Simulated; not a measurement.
# CH₃BO₃: one molecule under many settings

Aim: run CH₃BO₃ under a spread of inputs, and see what each costs and gives.

Method: the settings change from run to run; program: unnamed code, Gaussian basis.

## Step 1: The geometry

An earlier PBE0-D4 in a triple-zeta def2 set relaxation fixed the geometry.

SMILES `O=CB(O)O`, 8 atoms, charge 0, spin multiplicity 1.

Atoms are counted from 1 here; the program's logs count them from 0.

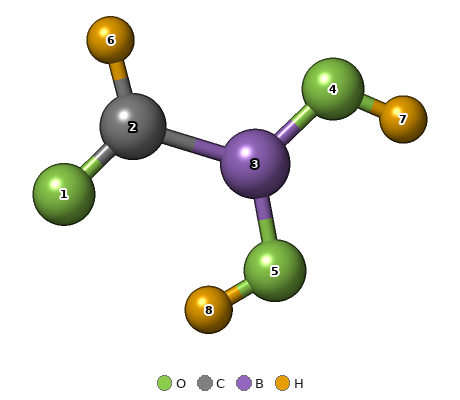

The geometry (oxygen green, carbon grey, boron purple, hydrogen amber); atoms are numbered from 1 in the order of the file.

Geometry (Å):

| atom | x (Å) | y (Å) | z (Å) |
| --- | --- | --- | --- |
| O1 | -0.7324 | 0.4852 | 1.8208 |
| C2 | 0.1285 | 0.6888 | 0.9926 |
| B3 | 0.1060 | -0.1515 | -0.3754 |
| O4 | 1.0603 | 0.0654 | -1.3077 |
| O5 | -0.8856 | -1.0556 | -0.5359 |
| H6 | 0.9127 | 1.4495 | 1.1960 |
| H7 | 0.9598 | -0.4864 | -2.0895 |
| H8 | -1.4572 | -1.0526 | 0.2434 |

## Step 2: B97/def2-mTZVP

Set apart from the defaults: the search for lower states set to off.

in.yaml

```yaml
crystal:
  periodic: [false, false, false]
  atoms:
    - {symbol: O, position_ang: [-0.732410, 0.485232, 1.820767]}
    - {symbol: C, position_ang: [0.128531, 0.688785, 0.992622]}
    - {symbol: B, position_ang: [0.106043, -0.151492, -0.375411]}
    - {symbol: O, position_ang: [1.060301, 0.065439, -1.307668]}
    - {symbol: O, position_ang: [-0.885645, -1.055568, -0.535930]}
    - {symbol: H, position_ang: [0.912718, 1.449509, 1.195977]}
    - {symbol: H, position_ang: [0.959822, -0.486400, -2.089533]}
    - {symbol: H, position_ang: [-1.457158, -1.052607, 0.243375]}
basis:
  gaussian: {orbitals: def2-mTZVP}
hamiltonian: {xc: {name: B97}}
scf: {lower_state_search: off}
```

Started as:

```
> dft run in.yaml --threads 2 --pin off --events-out ev --progress --plain --max-ram 4352MiB
```

Output:

```text
Functional definition: B97
  name "B97"
  cite "Becke, J. Chem. Phys. 107, 8554 (1997) doi:10.1063/1.475007"
  parameter cx = 0.1943
  parameter cx0 = 0.8094
  parameter cx1 = 0.5073
  parameter cx2 = 0.7481
  parameter css0 = 0.1737
  parameter css1 = 2.3487
  parameter css2 = -2.4868
  parameter cos0 = 0.9454
  parameter cos1 = 0.7471
  parameter cos2 = -4.5961
  exchange = spin_sum(e_x_unif_s*poly(b97_u_x, cx0, cx1, cx2)) + cx*exact_x
  correlation = spin_sum(e_c_pw_same_spin*poly(b97_u_same, css0, css1, css2))
      + integral(e_c_pw_opposite_spin*poly(b97_u_opposite, cos0, cos1, cos2))
these checks for a lower state are left out or cut short: stability, starts, cluster_reference, orbital_swaps, neighbouring_geometries, increment
946 factors; their error is unknown
mean field evaluation 1: about -7897.0595 eV, gradient 7.5e1 eV
mean field evaluation 2: about -7884.5054 eV, gradient 1.1e2 eV
mean field evaluation 4: about -7905.7989 eV, gradient 7.5e0 eV
mean field evaluation 8: about -7905.8889 eV, gradient 2.3e-1 eV
mean field evaluation 16: about -7905.8905 eV, gradient 1.4e-4 eV
mean field -7905.89052430 eV, -290.5361179628 hartree, gradient 5.6e-6 eV, S^2 0.000000; 0 other end points of the search recorded, 0 dependent functions left out
reference -7905.89054762 eV, -290.5361188198 hartree; 19, 19 occupied and 100, 100 virtual orbitals, 946 factors
Total energy: -7905.89054762 eV, -290.5361188198 hartree
Checks for a lower state left out: stability, starts, cluster_reference, orbital_swaps, neighbouring_geometries, increment
```

Wall time 1.1 s (2 threads of Intel Xeon 6975P-C, shared host).

## Step 3: LC-wPBE/6-31++G**

in.yaml: that of step 2 with these lines changed.

```diff
@@ -12,4 +12,3 @@
 basis:
-  gaussian: {orbitals: def2-mTZVP}
-hamiltonian: {xc: {name: B97}}
-scf: {lower_state_search: off}
+  gaussian: {orbitals: "6-31++G**"}
+hamiltonian: {xc: {name: LC-wPBE}}
```

Launched as before.

Output (excerpt; [...] marks lines left out):

```text
Functional definition: LC-wPBE
  name "LC-wPBE"
  cite "Vydrov & Scuseria, J. Chem. Phys. 125, 234109 (2006) doi:10.1063/1.2409292"
  cite "Heyd & Scuseria, J. Chem. Phys. 120, 7274 (2004) doi:10.1063/1.1668634"
  cite "Ernzerhof & Perdew, J. Chem. Phys. 109, 3313 (1998) doi:10.1063/1.476928"
  cite "Perdew, Burke & Ernzerhof, Phys. Rev. Lett. 77, 3865 (1996) doi:10.1103/PhysRevLett.77.3865"
  parent pbe
[...]
1015 factors; their error is unknown
401 factors; integrals over basis functions are off by at most 3.3e-5 eV
[...]
mean field -7901.09917183 eV, -290.3600390075 hartree, gradient 4.2e-5 eV, S^2 0.000000; 0 other end points of the search recorded, 0 dependent functions left out
reference -7901.09917185 eV, -290.3600390079 hartree; 19, 19 occupied and 94, 94 virtual orbitals, 1015 factors
Total energy: -7901.09917185 eV, -290.3600390079 hartree
```

It took 1 s on 2 threads of Intel Xeon 6975P-C, shared host.

## Step 4: wB97X/x2c-TZVPPall

Set apart from the defaults: charge +1, multiplicity 2, restricted open-shell orbitals, atoms shaken by 0.03 Å, a point charge of 0.50 e beside it.

in.yaml

```yaml
crystal:
  periodic: [false, false, false]
  atoms:
    - {symbol: O, position_ang: [-0.671280, 0.514460, 1.788235]}
    - {symbol: C, position_ang: [0.094827, 0.733609, 1.011667]}
    - {symbol: B, position_ang: [0.116242, -0.191012, -0.432484]}
    - {symbol: O, position_ang: [1.054450, 0.106628, -1.317576]}
    - {symbol: O, position_ang: [-0.915586, -1.050685, -0.520394]}
    - {symbol: H, position_ang: [0.930998, 1.504294, 1.184818]}
    - {symbol: H, position_ang: [0.996164, -0.551767, -2.029943]}
    - {symbol: H, position_ang: [-1.483617, -1.087081, 0.232745]}
basis:
  gaussian: {orbitals: x2c-TZVPPall, point_charges: [{charge: 0.50, position_ang: [4.491, 0.486, 0.213]}]}
total_charge: 1
magnetization: {spin_polarized: false, initial_magnetization: 1}
hamiltonian: {xc: {name: wB97X}}
output: {forces: true}
```

Launched as before.

Output (excerpt; [...] marks lines left out):

```text
Functional definition: wB97X
  name "wB97X"
  cite "Chai & Head-Gordon, J. Chem. Phys. 128, 084106 (2008) doi:10.1063/1.2834918"
  cite "Becke, J. Chem. Phys. 107, 8554 (1997) doi:10.1063/1.475007"
[...]
  # The coefficients of nought are those of the uniform gas.
[...]
      + exact_x_lr(omega)
[...]
      + integral(e_c_pw_opposite_spin*poly(b97_u_opposite, 1, cos1, cos2, cos3, cos4))
980 factors; their error is unknown
229 factors; integrals over basis functions are off by at most 9.2e-6 eV
[...]
mean field -7900.36756069 eV, -290.3331527939 hartree, gradient 3.8e-5 eV, S^2 0.750000; 0 other end points of the search recorded, 0 dependent functions left out
[...]
reference -7900.36753542 eV, -290.3331518654 hartree; 19, 18 occupied and 178, 179 virtual orbitals, 980 factors
Total energy: -7900.36753542 eV, -290.3331518654 hartree
Relativity: scalar
Atom 0 at    -0.671280     0.514460     1.788235 Å, force    -4.338231    -1.054209     4.380998 eV/Å
Atom 1 at     0.094827     0.733609     1.011667 Å, force     4.959650     2.014373    -3.180417 eV/Å
Atom 2 at     0.116242    -0.191012    -0.432484 Å, force    -1.362013    -0.889562    -1.172012 eV/Å
Atom 3 at     1.054450     0.106628    -1.317576 Å, force    -0.082088    -0.531912     0.477350 eV/Å
Atom 4 at    -0.915586    -1.050685    -0.520394 Å, force     1.648802     0.893461    -0.295131 eV/Å
Atom 5 at     0.930998     1.504294     1.184818 Å, force    -0.520501    -0.375134    -0.401776 eV/Å
Atom 6 at     0.996164    -0.551767    -2.029943 Å, force     0.313343     0.380854    -0.292562 eV/Å
Atom 7 at    -1.483617    -1.087081     0.232745 Å, force    -0.898676    -0.435609     0.536339 eV/Å
Dipole moment:     0.050962     0.232500     0.358329 e Å
```

Run time: 8 s. Hardware: 2 threads of Intel Xeon 6975P-C, shared host; peak memory 0.61 GiB.

Largest force 6.255 eV/Å.

## Step 5: wPBEh/cc-pVTZ-DK

Options: high accuracy.

in.yaml

```yaml
crystal:
  periodic: [false, false, false]
  atoms:
    - {symbol: O, position_ang: [-0.732410, 0.485232, 1.820767]}
    - {symbol: C, position_ang: [0.128531, 0.688785, 0.992622]}
    - {symbol: B, position_ang: [0.106043, -0.151492, -0.375411]}
    - {symbol: O, position_ang: [1.060301, 0.065439, -1.307668]}
    - {symbol: O, position_ang: [-0.885645, -1.055568, -0.535930]}
    - {symbol: H, position_ang: [0.912718, 1.449509, 1.195977]}
    - {symbol: H, position_ang: [0.959822, -0.486400, -2.089533]}
    - {symbol: H, position_ang: [-1.457158, -1.052607, 0.243375]}
basis:
  gaussian: {orbitals: cc-pVTZ-DK}
hamiltonian: {xc: {name: wPBEh}}
accuracy: high
output: {forces: true}
```

The command is unchanged.

Output (excerpt; [...] marks lines left out):

```text
Functional definition: wPBEh
  name "wPBEh"
  cite "Heyd, Scuseria & Ernzerhof, J. Chem. Phys. 118, 8207 (2003) doi:10.1063/1.1564060"
  cite "Krukau, Vydrov, Izmaylov & Scuseria, J. Chem. Phys. 125, 224106 (2006) doi:10.1063/1.2404663"
  cite "Heyd & Scuseria, J. Chem. Phys. 120, 7274 (2004) doi:10.1063/1.1668634"
  cite "Ernzerhof & Perdew, J. Chem. Phys. 109, 3313 (1998) doi:10.1063/1.476928"
  cite "Perdew, Burke & Ernzerhof, Phys. Rev. Lett. 77, 3865 (1996) doi:10.1103/PhysRevLett.77.3865"
  parent pbe
[...]
3421 factors; integrals over basis functions are off by at most 1.4e-8 eV
90 factors; integrals over basis functions are off by at most 1.7e-9 eV
[...]
mean field -7905.57275717 eV, -290.5244402365 hartree, gradient 2.0e-8 eV, S^2 0.000000; 0 other end points of the search recorded, 0 dependent functions left out
[...]
reference -7905.57276062 eV, -290.5244403631 hartree; 19, 19 occupied and 173, 173 virtual orbitals, 3421 factors
Total energy: -7905.57276062 eV, -290.5244403631 hartree
Relativity: scalar
Atom 0 at    -0.732410     0.485232     1.820767 Å, force    -0.041094    -0.018424     0.024857 eV/Å
Atom 1 at     0.128531     0.688785     0.992622 Å, force     0.055450     0.027266    -0.029639 eV/Å
Atom 2 at     0.106043    -0.151492    -0.375411 Å, force    -0.012108     0.001193     0.018492 eV/Å
Atom 3 at     1.060301     0.065439    -1.307668 Å, force     0.018729    -0.030503    -0.075603 eV/Å
Atom 4 at    -0.885645    -1.055568    -0.535930 Å, force    -0.057642    -0.017314     0.048923 eV/Å
Atom 5 at     0.912718     1.449509     1.195977 Å, force    -0.016917    -0.016879    -0.005330 eV/Å
Atom 6 at     0.959822    -0.486400    -2.089533 Å, force     0.000413     0.039887     0.065406 eV/Å
Atom 7 at    -1.457158    -1.052607     0.243375 Å, force     0.053170     0.014774    -0.047106 eV/Å
Dipole moment:     0.122098    -0.083975    -0.305213 e Å
```

Run time: 11 s. Hardware: 2 threads of Intel Xeon 6975P-C, shared host; peak memory 1 GiB.

Largest force 0.084 eV/Å, dipole 1.63 D.

## Step 6: wPBEh/x2c-TZVPPall

This run has charge +1, multiplicity 2.

in.yaml: that of step 5 with these lines changed.

```diff
@@ -12,5 +12,6 @@
 basis:
-  gaussian: {orbitals: cc-pVTZ-DK}
+  gaussian: {orbitals: x2c-TZVPPall}
+total_charge: 1
+magnetization: {spin_polarized: true, initial_magnetization: 1}
 hamiltonian: {xc: {name: wPBEh}}
-accuracy: high
 output: {forces: true}
```

The command is unchanged.

Output (excerpt; [...] marks lines left out):

```text
Functional definition: wPBEh
  name "wPBEh"
  cite "Heyd, Scuseria & Ernzerhof, J. Chem. Phys. 118, 8207 (2003) doi:10.1063/1.1564060"
  cite "Krukau, Vydrov, Izmaylov & Scuseria, J. Chem. Phys. 125, 224106 (2006) doi:10.1063/1.2404663"
  cite "Heyd & Scuseria, J. Chem. Phys. 120, 7274 (2004) doi:10.1063/1.1668634"
  cite "Ernzerhof & Perdew, J. Chem. Phys. 109, 3313 (1998) doi:10.1063/1.476928"
  cite "Perdew, Burke & Ernzerhof, Phys. Rev. Lett. 77, 3865 (1996) doi:10.1103/PhysRevLett.77.3865"
  parent pbe
[...]
980 factors; their error is unknown
86 factors; integrals over basis functions are off by at most 3.8e-7 eV
[...]
mean field -7895.95760808 eV, -290.1710900248 hartree, gradient 5.8e-5 eV, S^2 0.758079; 0 other end points of the search recorded, 0 dependent functions left out
[...]
reference -7895.95764154 eV, -290.1710912541 hartree; 19, 18 occupied and 178, 179 virtual orbitals, 980 factors
Total energy: -7895.95764154 eV, -290.1710912541 hartree
Relativity: scalar
Atom 0 at    -0.732410     0.485232     1.820767 Å, force     2.038036     0.686986    -1.619070 eV/Å
Atom 1 at     0.128531     0.688785     0.992622 Å, force    -1.818481     0.304772     2.972171 eV/Å
Atom 2 at     0.106043    -0.151492    -0.375411 Å, force     0.336736    -1.871710    -3.571258 eV/Å
Atom 3 at     1.060301     0.065439    -1.307668 Å, force    -0.754868     0.447411     1.767980 eV/Å
Atom 4 at    -0.885645    -1.055568    -0.535930 Å, force     0.369728     1.015302     1.188158 eV/Å
Atom 5 at     0.912718     1.449509     1.195977 Å, force     0.162299     0.118697    -0.022551 eV/Å
Atom 6 at     0.959822    -0.486400    -2.089533 Å, force     0.064573    -0.072280    -0.208012 eV/Å
Atom 7 at    -1.457158    -1.052607     0.243375 Å, force    -0.398022    -0.629177    -0.507418 eV/Å
Dipole moment:     0.105299     0.352355     0.443750 e Å
```

It took 4.6 s on 2 threads of Intel Xeon 6975P-C, shared host; peak memory 0.51 GiB.

Largest force 4.046 eV/Å, ⟨S²⟩ 0.758.

## Step 7: PBE-QIDH/def2-SVPD

This run has high accuracy.

in.yaml: that of step 6 with these lines changed.

```diff
@@ -12,6 +12,5 @@
 basis:
-  gaussian: {orbitals: x2c-TZVPPall}
-total_charge: 1
-magnetization: {spin_polarized: true, initial_magnetization: 1}
-hamiltonian: {xc: {name: wPBEh}}
+  gaussian: {orbitals: def2-SVPD}
+hamiltonian: {xc: {name: PBE-QIDH}}
+accuracy: high
 output: {forces: true}
```

Same command.

Output (excerpt; [...] marks lines left out):

```text
Functional definition: PBE-QIDH
  name "PBE-QIDH"
  cite "Brémond, Sancho-García, Pérez-Jiménez & Adamo, J. Chem. Phys. 141, 031101 (2014) doi:10.1063/1.4890314"
  cite "Perdew, Burke & Ernzerhof, Phys. Rev. Lett. 77, 3865 (1996) doi:10.1103/PhysRevLett.77.3865"
[...]
2672 factors; integrals over basis functions are off by at most 3.3e-9 eV
[...]
mean field -7880.68234428 eV, -289.6097344338 hartree, gradient 8.3e-8 eV, S^2 0.000000; 0 other end points of the search recorded, 0 dependent functions left out
5 core orbitals not correlated: weight in the atoms' cores, before any rotation towards them, 1.000 or more for the frozen orbitals, at most 0.000 for the correlated occupied ones
reference -7880.68234564 eV, -289.6097344838 hartree; 14, 14 occupied and 114, 114 virtual orbitals, 2672 factors
second order -24.38117586 eV of doubles, -0.00000000 eV of singles
[...]
Total energy: -7888.80940426 eV, -289.9083983794 hartree
Atom 0 at    -0.732410     0.485232     1.820767 Å, force    -0.208133    -0.057704     0.185874 eV/Å
Atom 1 at     0.128531     0.688785     0.992622 Å, force     0.214570     0.069240    -0.175436 eV/Å
Atom 2 at     0.106043    -0.151492    -0.375411 Å, force    -0.008340    -0.052500    -0.075950 eV/Å
Atom 3 at     1.060301     0.065439    -1.307668 Å, force    -0.077903    -0.138648    -0.124540 eV/Å
Atom 4 at    -0.885645    -1.055568    -0.535930 Å, force    -0.022205     0.096345     0.190004 eV/Å
Atom 5 at     0.912718     1.449509     1.195977 Å, force    -0.006834    -0.005977    -0.000867 eV/Å
Atom 6 at     0.959822    -0.486400    -2.089533 Å, force     0.034512     0.117381     0.148086 eV/Å
Atom 7 at    -1.457158    -1.052607     0.243375 Å, force     0.074333    -0.028137    -0.147171 eV/Å
Dipole moment:     0.140167    -0.071031    -0.308162 e Å
```

Wall time 14 s (2 threads of Intel Xeon 6975P-C, shared host); peak memory 0.68 GiB.

Largest force 0.286 eV/Å, dipole 1.66 D.

## Step 8: PBE0-DH/cc-pVTZ-DK

Options: the search for lower states set to light.

in.yaml: that of step 7 with these lines changed.

```diff
@@ -12,5 +12,4 @@
 basis:
-  gaussian: {orbitals: def2-SVPD}
-hamiltonian: {xc: {name: PBE-QIDH}}
-accuracy: high
-output: {forces: true}
+  gaussian: {orbitals: cc-pVTZ-DK}
+hamiltonian: {xc: {name: PBE0-DH}}
+scf: {lower_state_search: light}
```

Launched as before.

Output (excerpt; [...] marks lines left out):

```text
Functional definition: PBE0-DH
  name "PBE0-DH"
  cite "Brémond & Adamo, J. Chem. Phys. 135, 024106 (2011) doi:10.1063/1.3604569"
  cite "Perdew, Burke & Ernzerhof, Phys. Rev. Lett. 77, 3865 (1996) doi:10.1103/PhysRevLett.77.3865"
[...]
1152 factors; integrals over basis functions are off by at most 9.5e-4 eV
[...]
mean field -7900.77014824 eV, -290.3479476135 hartree, gradient 9.7e-6 eV, S^2 0.000000; 0 other end points of the search recorded, 0 dependent functions left out
5 core orbitals not correlated: weight in the atoms' cores, before any rotation towards them, 1.000 or more for the frozen orbitals, at most 0.000 for the correlated occupied ones
reference -7900.77016421 eV, -290.3479482003 hartree; 14, 14 occupied and 173, 173 virtual orbitals, 1152 factors
second order -31.75948310 eV of doubles, -0.00000000 eV of singles
Total energy: -7904.74009960 eV, -290.4938406349 hartree
Relativity: scalar
```

It took 2.8 s on 2 threads of Intel Xeon 6975P-C, shared host; peak memory 0.42 GiB.

## Step 9: revPBE/def2-TZVPP

This run has D4 dispersion.

in.yaml: that of step 8 with these lines changed.

```diff
@@ -12,4 +12,4 @@
 basis:
-  gaussian: {orbitals: cc-pVTZ-DK}
-hamiltonian: {xc: {name: PBE0-DH}}
-scf: {lower_state_search: light}
+  gaussian: {orbitals: def2-TZVPP}
+hamiltonian: {xc: {name: revPBE}, dispersion: d4}
+output: {forces: true}
```

Launched as before.

Output (excerpt; [...] marks lines left out):

```text
Functional definition: revPBE
  name "revPBE"
  cite "Zhang & Yang, Phys. Rev. Lett. 80, 890 (1998) doi:10.1103/PhysRevLett.80.890"
  cite "Perdew, Burke & Ernzerhof, Phys. Rev. Lett. 77, 3865 (1996) doi:10.1103/PhysRevLett.77.3865"
[...]
979 factors; their error is unknown
[...]
mean field -7906.57149702 eV, -290.5611432490 hartree, gradient 3.5e-5 eV, S^2 0.000000; 0 other end points of the search recorded, 0 dependent functions left out
[...]
reference -7906.57154341 eV, -290.5611449535 hartree; 19, 19 occupied and 178, 178 virtual orbitals, 979 factors
Total energy: -7907.00403485 eV, -290.5770387208 hartree
Atom 0 at    -0.732410     0.485232     1.820767 Å, force    -0.996415    -0.209192     1.002222 eV/Å
Atom 1 at     0.128531     0.688785     0.992622 Å, force     0.711723     0.117508    -0.769042 eV/Å
Atom 2 at     0.106043    -0.151492    -0.375411 Å, force     0.029450     0.253598     0.382143 eV/Å
Atom 3 at     1.060301     0.065439    -1.307668 Å, force     0.613551     0.396354    -0.171530 eV/Å
Atom 4 at    -0.885645    -1.055568    -0.535930 Å, force    -0.314859    -0.535384    -0.464522 eV/Å
Atom 5 at     0.912718     1.449509     1.195977 Å, force     0.258917     0.235341     0.040645 eV/Å
Atom 6 at     0.959822    -0.486400    -2.089533 Å, force    -0.041488    -0.263072    -0.381811 eV/Å
Atom 7 at    -1.457158    -1.052607     0.243375 Å, force    -0.260878     0.004847     0.361896 eV/Å
Dipole moment:     0.106190    -0.095469    -0.302779 e Å
```

Run time: 1.4 s. Hardware: 2 threads of Intel Xeon 6975P-C, shared host.

Largest force 1.429 eV/Å, dipole 1.61 D.

## Step 10: rPW86-PBE/x2c-TZVPPall

This run has high accuracy, the search for lower states set to light.

in.yaml: that of step 9 with these lines changed.

```diff
@@ -12,4 +12,6 @@
 basis:
-  gaussian: {orbitals: def2-TZVPP}
-hamiltonian: {xc: {name: revPBE}, dispersion: d4}
+  gaussian: {orbitals: x2c-TZVPPall}
+hamiltonian: {xc: {name: rPW86-PBE}}
+accuracy: high
+scf: {lower_state_search: light}
 output: {forces: true}
```

Same command.

Output (excerpt; [...] marks lines left out):

```text
Functional definition: rPW86-PBE
  name "rPW86-PBE"
  cite "Murray, Lee & Langreth, J. Chem. Theory Comput. 5, 2754 (2009) doi:10.1021/ct900365q"
  cite "Perdew, Burke & Ernzerhof, Phys. Rev. Lett. 77, 3865 (1996) doi:10.1103/PhysRevLett.77.3865"
  parent pbe
[...]
3442 factors; integrals over basis functions are off by at most 1.3e-8 eV
[...]
mean field -7929.35977447 eV, -291.3985969986 hartree, gradient 4.6e-8 eV, S^2 0.000000; 0 other end points of the search recorded, 0 dependent functions left out
[...]
reference -7929.35978720 eV, -291.3985974665 hartree; 19, 19 occupied and 178, 178 virtual orbitals, 3442 factors
Total energy: -7929.35978720 eV, -291.3985974665 hartree
Relativity: scalar
Atom 0 at    -0.732410     0.485232     1.820767 Å, force    -0.897217    -0.178883     0.918209 eV/Å
Atom 1 at     0.128531     0.688785     0.992622 Å, force     0.721585     0.135846    -0.751866 eV/Å
Atom 2 at     0.106043    -0.151492    -0.375411 Å, force     0.046995     0.281640     0.405050 eV/Å
Atom 3 at     1.060301     0.065439    -1.307668 Å, force     0.513070     0.337205    -0.133767 eV/Å
Atom 4 at    -0.885645    -1.055568    -0.535930 Å, force    -0.234551    -0.444338    -0.421862 eV/Å
Atom 5 at     0.912718     1.449509     1.195977 Å, force     0.147760     0.130279     0.016426 eV/Å
Atom 6 at     0.959822    -0.486400    -2.089533 Å, force    -0.014166    -0.237722    -0.376665 eV/Å
Atom 7 at    -1.457158    -1.052607     0.243375 Å, force    -0.283474    -0.024027     0.344475 eV/Å
Dipole moment:     0.113575    -0.089930    -0.303572 e Å
```

It took 13 s on 2 threads of Intel Xeon 6975P-C, shared host; peak memory 1 GiB.

Largest force 1.296 eV/Å, dipole 1.62 D.

## Step 11: All runs side by side

| level | charge | multiplicity | geometry | functions | energy (eV) | time |
| --- | --- | --- | --- | --- | --- | --- |
| B97/def2-mTZVP | 0 | 1 | relaxed | 119 | -7905.891 | 1.1 s |
| LC-wPBE/6-31++G** | 0 | 1 | relaxed | 113 | -7901.099 | 1 s |
| wB97X/x2c-TZVPPall | 1 | 2 | shaken, point charge | 197 | -7900.368 | 8 s |
| wPBEh/cc-pVTZ-DK | 0 | 1 | relaxed | 192 | -7905.573 | 11 s |
| wPBEh/x2c-TZVPPall | 1 | 2 | relaxed | 197 | -7895.958 | 4.6 s |
| PBE-QIDH/def2-SVPD | 0 | 1 | relaxed | 133 | -7888.809 | 14 s |
| PBE0-DH/cc-pVTZ-DK | 0 | 1 | relaxed | 192 | -7904.740 | 2.8 s |
| revPBE/def2-TZVPP | 0 | 1 | relaxed | 197 | -7907.004 | 1.4 s |
| rPW86-PBE/x2c-TZVPPall | 0 | 1 | relaxed | 197 | -7929.360 | 13 s |

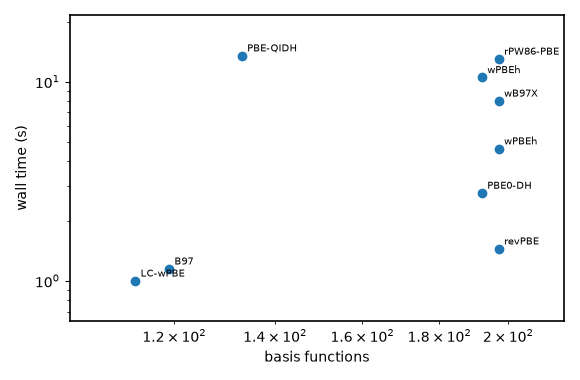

Wall time against the number of basis functions (shared host).

## Step 12: Summary of results

| quantity | value |
| --- | --- |
| runs | 9 |
| quickest | LC-wPBE/6-31++G**, 1 s |
| slowest | PBE-QIDH/def2-SVPD, 14 s |
| spread of total energies, same state and geometry | 40.6 eV |
| dipole, same state and geometry | 1.61 to 1.66 D |

In words: PBE-QIDH/def2-SVPD took 14 times as long as LC-wPBE/6-31++G**. The jobs differ in tasks and options as well as level. The totals spread over 41 eV; they can't be compared across methods or bases. At the PBE0-D4/def2-TZVP geometry and in the same state, runs without warnings or point charges leave forces up to 1.43 eV/Å (revPBE/def2-TZVPP). At that geometry and state the dipole changes by 3 % between the lowest and highest value.
